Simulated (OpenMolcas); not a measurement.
## Run report: Ag³⁺, multiconfigurational calculation

- system: Ag³⁺.
- method: state-averaged SS-CASPT2, IPEA shift 0.3, sigma1 shift 0.25 hartree, closed shells 4s 4p correlated, active space 8 electrons in the shell 4d, basis ANO-R1, X2C scalar Hamiltonian, spin-orbit coupling by RASSI with atomic mean-field integrals (OpenMolcas)

### Log (extracts)
```
--- CASPT2 ---
Orbital specifications:
      -----------------------

      Symmetry species                           1   2
                                                ag  au
      Frozen orbitals                            8   6
      Inactive orbitals                          1   3
      Active orbitals                            5   0
      Secondary orbitals                         7  10
      Deleted orbitals                           0   0
      Number of basis functions                 21  19
Type of calculation                        SS-CASPT2
      Fock operator                              state-specific
      IPEA shift                                 0.30
      Real shift                                 0.00
      Imaginary shift                            0.00
      Sigma^1 regularizer                        0.25
      The input orbitals will be transformed to quasi-canonical
Reference energy:       -5310.6563872321
      E2 (Non-variational):      -0.3028494862
      Shift correction:          -0.0000008489
      E2 (Variational):          -0.3028503351
      Total energy:           -5310.9592375673
      Residual norm:              0.0000002838
      Reference weight:           0.94717
      Contributions to the CASPT2 correlation energy
      Active & Virtual Only:         -0.1714173263
      One Inactive Excited:          -0.1000587927
      Two Inactive Excited:          -0.0313733672
Reference energy:       -5310.6563872321
      E2 (Non-variational):      -0.3027877383
      Shift correction:          -0.0000008869
      E2 (Variational):          -0.3027886252
      Total energy:           -5310.9591758573
      Residual norm:              0.0000002901
      Reference weight:           0.94720
      Contributions to the CASPT2 correlation energy
      Active & Virtual Only:         -0.1714260129
      One Inactive Excited:          -0.0999972648
      Two Inactive Excited:          -0.0313644606
::    CASPT2 Root  1     Total energy:  -5310.95923757
::    CASPT2 Root  2     Total energy:  -5310.95917586
::    CASPT2 Root  3     Total energy:  -5310.95958773
::    CASPT2 Root  4     Total energy:  -5310.95879889
::    CASPT2 Root  5     Total energy:  -5310.96003473
::    CASPT2 Root  6     Total energy:  -5310.95797683
::    CASPT2 Root  7     Total energy:  -5310.95861438
::    CASPT2 Root  8     Total energy:  -5310.89682665
::    CASPT2 Root  9     Total energy:  -5310.89682666
::    CASPT2 Root 10     Total energy:  -5310.89682667
--- CASPT2 ---
Orbital specifications:
      -----------------------

      Symmetry species                           1   2
                                                ag  au
      Frozen orbitals                            8   6
      Inactive orbitals                          1   3
      Active orbitals                            5   0
      Secondary orbitals                         7  10
      Deleted orbitals                           0   0
      Number of basis functions                 21  19
Type of calculation                        SS-CASPT2
      Fock operator                              state-specific
      IPEA shift                                 0.30
      Real shift                                 0.00
      Imaginary shift                            0.00
      Sigma^1 regularizer                        0.25
      The input orbitals will be transformed to quasi-canonical
Reference energy:       -5310.5952617948
      E2 (Non-variational):      -0.3145511278
      Shift correction:          -0.0000112841
      E2 (Variational):          -0.3145624119
      Total energy:           -5310.9098242067
      Residual norm:              0.0000001648
      Reference weight:           0.94417
      Contributions to the CASPT2 correlation energy
      Active & Virtual Only:         -0.1769680648
      One Inactive Excited:          -0.1000734923
      Two Inactive Excited:          -0.0375095707
Reference energy:       -5310.5952617948
      E2 (Non-variational):      -0.3144905834
      Shift correction:          -0.0000115293
      E2 (Variational):          -0.3145021126
      Total energy:           -5310.9097639074
      Residual norm:              0.0000001616
      Reference weight:           0.94419
      Contributions to the CASPT2 correlation energy
      Active & Virtual Only:         -0.1769476138
      One Inactive Excited:          -0.1000333139
      Two Inactive Excited:          -0.0375096556
::    CASPT2 Root  1     Total energy:  -5310.90982421
::    CASPT2 Root  2     Total energy:  -5310.90976391
::    CASPT2 Root  3     Total energy:  -5310.90977985
::    CASPT2 Root  4     Total energy:  -5310.90984375
::    CASPT2 Root  5     Total energy:  -5310.90980633
::    CASPT2 Root  6     Total energy:  -5310.87340342
::    CASPT2 Root  7     Total energy:  -5310.87204310
::    CASPT2 Root  8     Total energy:  -5310.87325231
::    CASPT2 Root  9     Total energy:  -5310.87315878
::    CASPT2 Root 10     Total energy:  -5310.87398530
::    CASPT2 Root 11     Total energy:  -5310.87205390
::    CASPT2 Root 12     Total energy:  -5310.87300134
::    CASPT2 Root 13     Total energy:  -5310.87258510
::    CASPT2 Root 14     Total energy:  -5310.87241530
```

### Spin-orbit levels, grouped by J and assigned

```csv
Configuration,Level,E (cm⁻¹),LS purity (%),Landé g
4d⁸,³F₄,0,99,1.249
4d⁸,³F₃,"4,233",100,1.084
4d⁸,³F₂,"5,913",83,0.729
4d⁸,"J = 2 (even, mixed)","12,890",44,1.168
4d⁸,³P₁,"17,890",100,1.501
4d⁸,³P₂,"18,360",56,1.270
4d⁸,³P₀,"18,900",100,–
4d⁸,¹G₄,"22,320",99,1.002
```

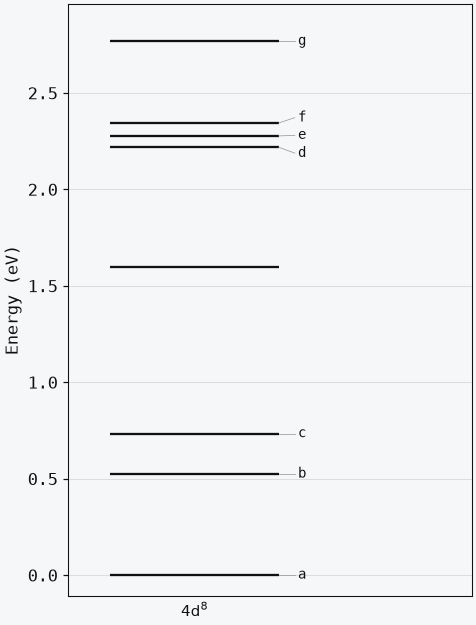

*The lowest computed levels of Ag³⁺, 7 of them lettered.*

a: 4d⁸ ³F₄ at 0; b: 4d⁸ ³F₃ at 0.525 eV; c: 4d⁸ ³F₂ at 0.733 eV; d: 4d⁸ ³P₁ at 2.22 eV; e: 4d⁸ ³P₂ at 2.28 eV; f: 4d⁸ ³P₀ at 2.34 eV; g: 4d⁸ ¹G₄ at 2.77 eV.

### Input
```
&GATEWAY
Coord
1

Ag 0.0 0.0 0.0
Basis=ANO-R1
Group=XYZ
NoMove
AngMom=0.0 0.0 0.0
AMFI
&SEWARD
&RASSCF
FileOrb=start.orb
Symmetry=1
Spin=3
nActEl=8 0 0
Inactive=9 9
Ras2=5 0
CIRoot=10 10 1
SDav=10
CIMx=300
Iter=120 100
PrWF=0.3
OrbListing=Nothing
MaxOrb=0
Atom
>>> COPY $Project.JobIph JOB001
&RASSCF
FileOrb=start.orb
Symmetry=1
Spin=1
nActEl=8 0 0
Inactive=9 9
Ras2=5 0
CIRoot=14 14 1
SDav=15
CIMx=300
Iter=120 100
PrWF=0.3
OrbListing=Nothing
MaxOrb=0
Atom
>>> COPY $Project.JobIph JOB002
&RASSI
NrOfJobIphs=2 10 14
1 2 3 4 5 6 7 8 9 10
1 2 3 4 5 6 7 8 9 10 11 12 13 14
IphNames
JOB001
JOB002
EJob
SpinOrbit
DIPRint=1.0
SOCoupling=1000.0
Subsets=2
MEES
Property=10
'ANGMOM' 1 'ANGMOM' 2 'ANGMOM' 3 'MLTPL  1' 1 'MLTPL  1' 2 'MLTPL  1' 3
'AMFI' 1 'AMFI' 2 'AMFI' 3 'MLTPL  2' 6
SOProperty=3
'ANGMOM' 1 'ANGMOM' 2 'ANGMOM' 3
>>> COPY JOB001 $Project.JobIph
&CASPT2
Multistate=10 1 2 3 4 5 6 7 8 9 10
NoMult
Frozen=8 6
IPEA=0.3
Sig1=0.25
MaxIter=60
WThr=0.0 0.3 0.05
PrWF=0.5
NoMix
>>> COPY JOB002 $Project.JobIph
&CASPT2
Multistate=14 1 2 3 4 5 6 7 8 9 10 11 12 13 14
NoMult
Frozen=8 6
IPEA=0.3
Sig1=0.25
MaxIter=60
WThr=0.0 0.3 0.05
PrWF=0.5
NoMix
```

The file start.orb holds starting orbitals from an earlier step. A driver script formed the levels outside the program, from RASSI's spin-orbit matrix and the CASPT2 energies (for multi-state variants, the effective Hamiltonian), averaged over the components of each term or state. The log and the time are those of the CASPT2 step.

Launched with:
```bash
OMP_NUM_THREADS=1 MOLCAS_MEM=2252 MOLCAS_PROJECT=a pymolcas a.inp > a.log  # once for each step of the input, in one work folder
```

### Key numbers

```tsv
quantity	value
outcome	converged; degenerate states are split by up to 452 cm⁻¹
lowest level	4d⁸ ³F₄
first excited level	4d⁸ ³F₃, 4,233 cm⁻¹ (measured: 4,172)
energy of the lowest spin-free term	−5310.95906 hartree
energy of the lowest spin-orbit level	−5310.97374 hartree
CASPT2 correlation energy	−0.3027 hartree
largest spread among components of a term	451.7 cm⁻¹
lowest reference weight	0.944
hardware	1 thread of Arm Neoverse V1, 24 GiB of memory available, shared host
wall time	1.8 s
```

### Remarks

The components of ³F, which symmetry makes degenerate, are split by 452 cm⁻¹ in CASPT2, and those of 1 more by over 50 cm⁻¹. This is an artefact; the levels of such states rest on averages and are uncertain by about as much. To bear in mind: small basis contracted for the neutral atom, rough for a high charge; only configurations of the active space are included; spin-free states above about 52,000 cm⁻¹ are left out of the spin-orbit step.
